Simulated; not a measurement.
## Run report: Zn$_{3}$H$_{6}$O$_{6}$, molecular dynamics

- system: Zn$_{3}$H$_{6}$O$_{6}$
- method: RKS BLYP/6-31G*

The geometry comes from this level: r2SCAN-D4/def2-SVP.

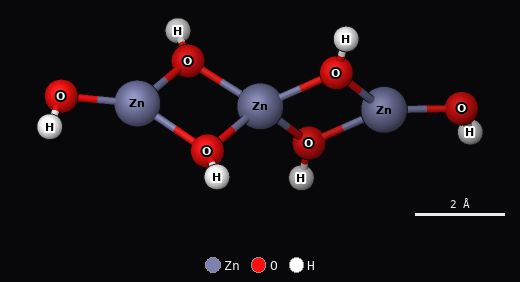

Figure 1. The input geometry (ball-and-stick view, seen at a tilt). Sticks mark near contacts.

The input
```yaml
crystal:
  periodic: [false, false, false]
  atoms:
    - {symbol: Zn, position_ang: [-0.309058, 1.874820, -2.216781]}
    - {symbol: Zn, position_ang: [0.064921, 0.012925, 0.000586]}
    - {symbol: Zn, position_ang: [0.386039, -1.809456, 2.256699]}
    - {symbol: O, position_ang: [1.123345, 0.976865, -1.311056]}
    - {symbol: O, position_ang: [0.130932, -1.903648, 0.351120]}
    - {symbol: O, position_ang: [-0.402511, 3.045280, -3.572468]}
    - {symbol: O, position_ang: [-1.388177, 0.882327, -0.968441]}
    - {symbol: O, position_ang: [0.587078, -2.820438, 3.724357]}
    - {symbol: O, position_ang: [0.340442, 0.080798, 1.924408]}
    - {symbol: H, position_ang: [2.054734, 0.936116, -1.543302]}
    - {symbol: H, position_ang: [-0.211761, -2.631054, -0.175830]}
    - {symbol: H, position_ang: [-1.314238, 3.274587, -3.790745]}
    - {symbol: H, position_ang: [-2.292538, 1.052981, -0.690547]}
    - {symbol: H, position_ang: [0.582631, -3.763205, 3.517836]}
    - {symbol: H, position_ang: [0.648161, 0.791102, 2.494174]}
basis:
  gaussian: {orbitals: "6-31G*"}
hamiltonian: {xc: {name: BLYP}}
md: {timestep: 1 fs, n_steps: 15, ensemble: nvt_langevin, temperature: 300, initial_velocities: maxwell_boltzmann, friction: 0.01, seed: 451}
scf: {omitted_lower_state_checks: [starts]}
```

Hardware: 2 CPU threads and a GPU, shared host.

Launched with:
```bash
dft run in.yaml --threads 2 --pin off --events-out ev --progress --plain --max-ram 32768MiB --backend cuda --devices 0, --max-vram 18GiB
```

Log
```
Functional definition: BLYP
  name "BLYP"
  cite "Becke, Phys. Rev. A 38, 3098 (1988) doi:10.1103/PhysRevA.38.3098"
  cite "Lee, Yang & Parr, Phys. Rev. B 37, 785 (1988) doi:10.1103/PhysRevB.37.785"
  parameter beta = 0.0042
  parameter a = 0.04918
  parameter b = 0.132
  parameter c = 0.2533
  parameter d = 0.349
  exchange = b88_x(beta = beta)
  correlation = lyp_c(a = a, b = b, c = c, d = d)
these checks for a lower state are left out or cut short: starts
2244 factors; their error is unknown
mean field evaluation 1: about -157578.3795 eV, gradient 1.7e2 eV
mean field evaluation 2: about -157290.7616 eV, gradient 3.8e2 eV
mean field evaluation 4: about -157620.6226 eV, gradient 3.8e1 eV
mean field evaluation 8: about -157622.9302 eV, gradient 7.1e-1 eV
mean field evaluation 16: about -157622.8732 eV, gradient 8.2e-4 eV
mean field -157622.87321809 eV, -5792.5337501441 hartree, gradient 1.6e-5 eV, S^2 0.000000; 0 other end points of the search recorded, 0 dependent functions left out
the calculation of the forces begins
reference -157622.87373463 eV, -5792.5337691266 hartree; 72, 72 occupied and 138, 138 virtual orbitals, 2244 factors
md step     0: t =     0.00 fs  T =   280.0 K  F+E_penalty+E_count = -157622.87321809 eV  E_kin = 0.542892 eV  (32 SCF iters)
these checks for a lower state are left out or cut short: starts, cluster_reference, orbital_swaps, neighbouring_geometries, increment
2244 factors; their error is unknown
mean field -157622.83087346 eV, -5792.5321940074 hartree, gradient 4.8e-5 eV, S^2 0.000000; 0 other end points of the search recorded, 0 dependent functions left out
[... from here on the field's lines of each further geometry are left out, up to the last ...]
md step     1: t =     1.00 fs  T =   259.5 K  F+E_penalty+E_count = -157622.83087346 eV  E_kin = 0.503125 eV  (28 SCF iters)
md step     2: t =     2.00 fs  T =   255.8 K  F+E_penalty+E_count = -157622.79383633 eV  E_kin = 0.495875 eV  (28 SCF iters)
md step     3: t =     3.00 fs  T =   276.2 K  F+E_penalty+E_count = -157622.81016608 eV  E_kin = 0.535568 eV  (28 SCF iters)
md step     4: t =     4.00 fs  T =   261.6 K  F+E_penalty+E_count = -157622.81119730 eV  E_kin = 0.507168 eV  (28 SCF iters)
md step     5: t =     5.00 fs  T =   250.1 K  F+E_penalty+E_count = -157622.77278584 eV  E_kin = 0.484905 eV  (28 SCF iters)
md step     6: t =     6.00 fs  T =   217.1 K  F+E_penalty+E_count = -157622.71681375 eV  E_kin = 0.420925 eV  (29 SCF iters)
md step     7: t =     7.00 fs  T =   191.0 K  F+E_penalty+E_count = -157622.67268300 eV  E_kin = 0.370424 eV  (29 SCF iters)
md step     8: t =     8.00 fs  T =   212.7 K  F+E_penalty+E_count = -157622.68015537 eV  E_kin = 0.412315 eV  (28 SCF iters)
md step     9: t =     9.00 fs  T =   209.2 K  F+E_penalty+E_count = -157622.69244429 eV  E_kin = 0.405537 eV  (28 SCF iters)
md step    10: t =    10.00 fs  T =   190.9 K  F+E_penalty+E_count = -157622.65408489 eV  E_kin = 0.370171 eV  (28 SCF iters)
md step    11: t =    11.00 fs  T =   183.3 K  F+E_penalty+E_count = -157622.61063492 eV  E_kin = 0.355343 eV  (29 SCF iters)
md step    12: t =    12.00 fs  T =   182.2 K  F+E_penalty+E_count = -157622.60495812 eV  E_kin = 0.353361 eV  (29 SCF iters)
md step    13: t =    13.00 fs  T =   203.8 K  F+E_penalty+E_count = -157622.61965302 eV  E_kin = 0.395137 eV  (29 SCF iters)
md step    14: t =    14.00 fs  T =   218.7 K  F+E_penalty+E_count = -157622.63466083 eV  E_kin = 0.424027 eV  (29 SCF iters)
the calculation of the forces begins
reference -157622.63215027 eV, -5792.5248910649 hartree; 72, 72 occupied and 138, 138 virtual orbitals, 2244 factors
these checks for a lower state are left out or cut short: starts
2244 factors; their error is unknown
mean field -157622.63163126 eV, -5792.5248719917 hartree, gradient 6.0e-5 eV, S^2 0.000000; 0 other end points of the search recorded, 0 dependent functions left out
the calculation of the forces begins
reference -157622.63215027 eV, -5792.5248910649 hartree; 72, 72 occupied and 138, 138 virtual orbitals, 2244 factors
md step    15: t =    15.00 fs  T =   229.2 K  F+E_penalty+E_count = -157622.63163126 eV  E_kin = 0.444483 eV  (14 SCF iters)
```

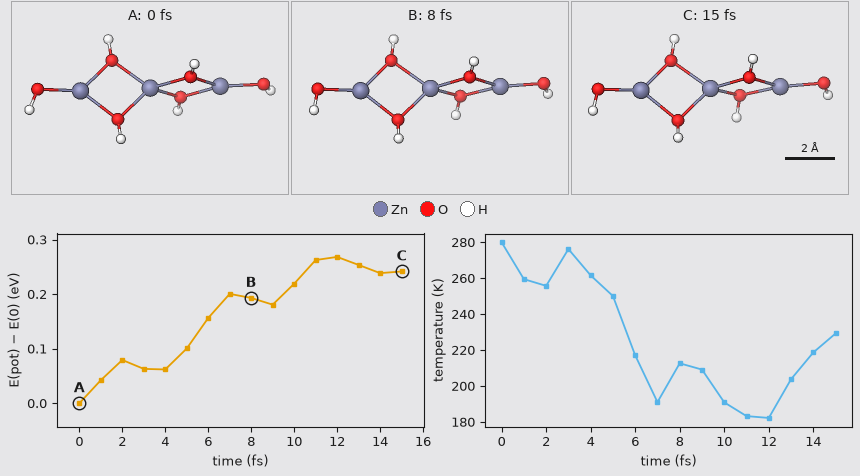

Figure 2. Frames of the molecular dynamics (ball-and-stick, seen at a tilt) above the curves, on which the letters mark them. The trajectory kept here has 16 frames over 15 fs. The temperature starts at 280 K, ranges from 182 to 280 K and averages 204 K over the second half. The potential energy ends 0.242 eV above its first value. After an unweighted best fit of the last frame on the first, the root-mean-square displacement is 0.16 Å, and H11 has moved furthest (0.35 Å).

```
Total energy: -157622.63215027 eV, -5792.5248910649 hartree
Atom 0 at    -0.297020     1.904677    -2.169056 Å, force     0.008730     0.020204    -0.134002 eV/Å
Atom 1 at     0.063752    -0.015906    -0.006199 Å, force     0.049154     0.840036    -0.775313 eV/Å
Atom 2 at     0.378162    -1.807114     2.246728 Å, force     0.148621     0.121202     0.153192 eV/Å
Atom 3 at     1.126090     0.993824    -1.339442 Å, force     0.588991    -0.715452     0.838393 eV/Å
Atom 4 at     0.246434    -1.899753     0.292258 Å, force     0.009930    -0.429743     0.157645 eV/Å
Atom 5 at    -0.419531     3.094946    -3.508559 Å, force     0.720758    -0.173448     0.215224 eV/Å
Atom 6 at    -1.418449     0.831054    -0.992190 Å, force    -0.471646     0.380169    -0.217926 eV/Å
Atom 7 at     0.651982    -2.843507     3.706648 Å, force    -0.561810    -1.449981    -1.028974 eV/Å
Atom 8 at     0.300435     0.086661     1.879391 Å, force     0.349408     0.296761     1.080088 eV/Å
Atom 9 at     2.096017     0.830308    -1.317702 Å, force    -0.447717     0.358536    -0.406128 eV/Å
Atom 10 at    -0.534219    -2.335536    -0.080791 Å, force    -0.287980    -0.562092    -0.220118 eV/Å
Atom 11 at    -1.361387     3.238658    -3.629804 Å, force    -0.950267     0.337507    -0.358240 eV/Å
Atom 12 at    -2.288834     1.214879    -0.720338 Å, force     0.604710    -0.342464     0.068269 eV/Å
Atom 13 at     0.428804    -3.783624     3.365487 Å, force     0.473538     1.365664     0.782159 eV/Å
Atom 14 at     0.866510     0.709274     2.386403 Å, force    -0.234420    -0.046898    -0.154268 eV/Å
Dipole moment:    -0.396373    -0.173156     0.072296 e Å
Checks for a lower state left out: starts
```

Trajectory as extended XYZ (Å, eV, eV/Å), 7 of the 16 frames kept, from step=0 to step=15
```
15
Properties=species:S:1:pos:R:3:forces:R:3 step=0 time_fs=0.0 energy=-157622.87322 temperature=280.0
Zn   -0.3091    1.8748   -2.2168    0.0406   0.0564  -0.0522
Zn    0.0649    0.0129    0.0006   -0.0402  -0.0233  -0.0103
Zn    0.3860   -1.8095    2.2567    0.0067  -0.0016   0.0902
O     1.1233    0.9769   -1.3111   -0.5791   0.1228   0.0962
O     0.1309   -1.9036    0.3511    0.3224   0.3889   0.3458
O    -0.4025    3.0453   -3.5725    0.6215  -0.0993   0.0864
O    -1.3882    0.8823   -0.9684    0.5159  -0.1322  -0.2846
O     0.5871   -2.8204    3.7244    0.0064   0.5980   0.2108
O     0.3404    0.0808    1.9244   -0.2584  -0.4931  -0.2493
H     2.0547    0.9361   -1.5433    0.5830  -0.0576  -0.1553
H    -0.2118   -2.6311   -0.1758   -0.2638  -0.4457  -0.3136
H    -1.3142    3.2746   -3.7907   -0.6464   0.1399  -0.1330
H    -2.2925    1.0530   -0.6905   -0.5440   0.1540   0.2074
H     0.5826   -3.7632    3.5178    0.0012  -0.6528  -0.1738
H     0.6482    0.7911    2.4942    0.2342   0.4457   0.3353
15
Properties=species:S:1:pos:R:3:forces:R:3 step=2 time_fs=2.0 energy=-157622.79384 temperature=255.8
Zn   -0.3095    1.8790   -2.2111    0.0821   0.0112  -0.0381
Zn    0.0631    0.0091    0.0006   -0.0023   0.1085  -0.1268
Zn    0.3851   -1.8110    2.2546    0.0006   0.0957   0.1280
O     1.1222    0.9827   -1.3167   -0.8096  -0.0094   0.3409
O     0.1482   -1.9012    0.3481   -0.1093  -0.4600  -0.3515
O    -0.3981    3.0523   -3.5652   -1.4862   0.3772  -0.2944
O    -1.3901    0.8715   -0.9733   -0.0343   0.0265  -0.2059
O     0.5977   -2.8229    3.7218    0.0898   2.4864   0.5745
O     0.3366    0.0827    1.9165   -0.2026  -0.3875  -0.0166
H     2.0569    0.8975   -1.4975    0.8276  -0.0285  -0.2713
H    -0.2722   -2.6013   -0.2008    0.1531   0.2884   0.3286
H    -1.3747    3.2730   -3.7370    1.3847  -0.2662   0.1794
H    -2.3066    1.0678   -0.7128   -0.0037   0.0255   0.0887
H     0.5565   -3.7240    3.4917   -0.0873  -2.6084  -0.5689
H     0.6829    0.7826    2.4825    0.1974   0.3404   0.2333
15
Properties=species:S:1:pos:R:3:forces:R:3 step=5 time_fs=5.0 energy=-157622.77279 temperature=250.1
Zn   -0.3083    1.8863   -2.2024    0.1348  -0.0269  -0.0441
Zn    0.0616    0.0014    0.0000    0.0439   0.3326  -0.2844
Zn    0.3844   -1.8123    2.2517   -0.0064   0.2223   0.1093
O     1.1189    0.9909   -1.3237    0.8989  -0.4572   0.3966
O     0.1728   -1.8981    0.3410   -0.2377  -0.5871  -0.4870
O    -0.4004    3.0654   -3.5537   -0.8636   0.1085  -0.0026
O    -1.3931    0.8573   -0.9777   -0.9277   0.3363  -0.1077
O     0.6139   -2.8196    3.7208   -0.2242  -1.7197  -0.6086
O     0.3301    0.0864    1.9053    0.2353   0.3306   0.7852
H     2.0938    0.8440   -1.4259   -0.8202   0.2771  -0.1630
H    -0.3522   -2.5318   -0.2017    0.2391   0.2044   0.3889
H    -1.3737    3.2477   -3.6570    0.6282   0.0661  -0.1612
H    -2.3256    1.1000   -0.7323    0.8874  -0.2382  -0.0843
H     0.5092   -3.7915    3.4160    0.2246   1.5148   0.6418
H     0.7328    0.7811    2.4787   -0.2123  -0.3637  -0.3789
15
Properties=species:S:1:pos:R:3:forces:R:3 step=8 time_fs=8.0 energy=-157622.68016 temperature=212.7
Zn   -0.3069    1.8933   -2.1937    0.2417  -0.1508   0.0431
Zn    0.0609   -0.0061   -0.0005    0.0735   0.5703  -0.4670
Zn    0.3835   -1.8111    2.2485    0.0200   0.2843   0.1554
O     1.1251    0.9951   -1.3297   -0.0551  -0.4914   0.6904
O     0.1954   -1.8971    0.3291    0.1755  -0.1606  -0.0139
O    -0.4068    3.0760   -3.5403    1.4463  -0.3544   0.2814
O    -1.4000    0.8471   -0.9805    0.8733  -0.0809  -0.6474
O     0.6284   -2.8214    3.7205   -0.3236  -1.3174  -0.7657
O     0.3240    0.0910    1.8969   -0.3598  -0.7271   0.0763
H     2.0782    0.8119   -1.3640    0.1113   0.2252  -0.3594
H    -0.4068   -2.4593   -0.1781   -0.2397  -0.4327  -0.0955
H    -1.3399    3.2186   -3.5977   -1.8025   0.6026  -0.5069
H    -2.2868    1.1207   -0.7547   -0.8723   0.2134   0.4225
H     0.4717   -3.7654    3.3827    0.2923   1.0884   0.6946
H     0.7550    0.7429    2.4474    0.4193   0.7310   0.4921
15
Properties=species:S:1:pos:R:3:forces:R:3 step=10 time_fs=10.0 energy=-157622.65408 temperature=190.9
Zn   -0.3055    1.8974   -2.1879    0.2100  -0.1811   0.0694
Zn    0.0606   -0.0098   -0.0019    0.0773   0.6966  -0.5691
Zn    0.3824   -1.8101    2.2475    0.0612   0.3067   0.2043
O     1.1272    0.9944   -1.3341   -0.5429  -0.4646   0.7702
O     0.2114   -1.8961    0.3211   -0.2512  -0.5805  -0.2795
O    -0.4066    3.0822   -3.5304   -1.0151   0.0832   0.0468
O    -1.4046    0.8403   -0.9830    1.0693  -0.1555  -0.7266
O     0.6368   -2.8291    3.7172    0.1626   1.6976   0.1172
O     0.3199    0.0912    1.8909   -0.1597  -0.4101   0.4260
H     2.0693    0.8024   -1.3339    0.6098   0.1657  -0.4043
H    -0.4575   -2.4252   -0.1612    0.1363  -0.1589   0.1679
H    -1.3924    3.2226   -3.5950    0.6796   0.1880  -0.3004
H    -2.2779    1.1422   -0.7552   -1.0478   0.2855   0.5011
H     0.4600   -3.6979    3.3892   -0.2263  -1.9392  -0.2775
H     0.7870    0.7340    2.4368    0.2370   0.4667   0.2545
15
Properties=species:S:1:pos:R:3:forces:R:3 step=12 time_fs=12.0 energy=-157622.60496 temperature=182.2
Zn   -0.3030    1.9008   -2.1813    0.1231  -0.1282   0.0160
Zn    0.0611   -0.0131   -0.0038    0.0776   0.7948  -0.6657
Zn    0.3804   -1.8092    2.2471    0.0998   0.2614   0.2136
O     1.1267    0.9946   -1.3381    0.2323  -0.6639   0.8291
O     0.2259   -1.8955    0.3109   -0.8375  -1.0265  -0.5346
O    -0.4089    3.0876   -3.5212   -2.1219   0.3004  -0.1269
O    -1.4081    0.8358   -0.9861   -0.3817   0.3478  -0.3504
O     0.6436   -2.8356    3.7140    0.0325   1.0923  -0.1640
O     0.3124    0.0889    1.8847    0.6265   0.6413   1.3733
H     2.0838    0.7989   -1.3180   -0.1303   0.3278  -0.4230
H    -0.5077   -2.3975   -0.1404    0.6718   0.1584   0.4368
H    -1.4255    3.2345   -3.6077    1.8404  -0.0450  -0.1140
H    -2.2967    1.1825   -0.7442    0.4207  -0.2462   0.1378
H     0.4422   -3.7098    3.3778   -0.1151  -1.2984  -0.0469
H     0.8298    0.7397    2.4366   -0.5384  -0.5159  -0.5811
15
Properties=species:S:1:pos:R:3:forces:R:3 step=15 time_fs=15.0 energy=-157622.63163 temperature=229.2
Zn   -0.2970    1.9047   -2.1691    0.0087   0.0202  -0.1340
Zn    0.0638   -0.0159   -0.0062    0.0492   0.8400  -0.7753
Zn    0.3782   -1.8071    2.2467    0.1486   0.1212   0.1532
O     1.1261    0.9938   -1.3394    0.5890  -0.7155   0.8384
O     0.2464   -1.8998    0.2923    0.0099  -0.4297   0.1576
O    -0.4195    3.0949   -3.5086    0.7208  -0.1734   0.2152
O    -1.4184    0.8311   -0.9922   -0.4716   0.3802  -0.2179
O     0.6520   -2.8435    3.7066   -0.5618  -1.4500  -1.0290
O     0.3004    0.0867    1.8794    0.3494   0.2968   1.0801
H     2.0960    0.8303   -1.3177   -0.4477   0.3585  -0.4061
H    -0.5342   -2.3355   -0.0808   -0.2880  -0.5621  -0.2201
H    -1.3614    3.2387   -3.6298   -0.9503   0.3375  -0.3582
H    -2.2888    1.2149   -0.7203    0.6047  -0.3425   0.0683
H     0.4288   -3.7836    3.3655    0.4735   1.3657   0.7822
H     0.8665    0.7093    2.3864   -0.2344  -0.0469  -0.1543
```

Summary

- outcome: finished
- mean temperature over the second half: 204 K
- trajectory: 15 steps, 15 fs
- ensemble: nvt_langevin
- temperature in the input: 300 K
- time step: 1 fs
- potential energy (last step): −157622.6322 eV
- SCF solution under orbital rotations (last step): stable
- largest force (length of the vector) (last step): 1.865 eV/Å
- dipole moment (last step): 2.11 D
- wall time: 28 s (CPU time 36 s)
- peak memory: 0.88 GiB

So short a trajectory is not equilibrated. The logged temperature at the start can lie below the typed one, since it is counted over all degrees of freedom. The mean temperature stays far from the 300 K of the thermostat over the second half: the run isn't equilibrated.

Hardware used: one NVIDIA H100 GPU, with 2 threads of AMD EPYC 7R13. The machine and GPU were shared, and the program was a development build.
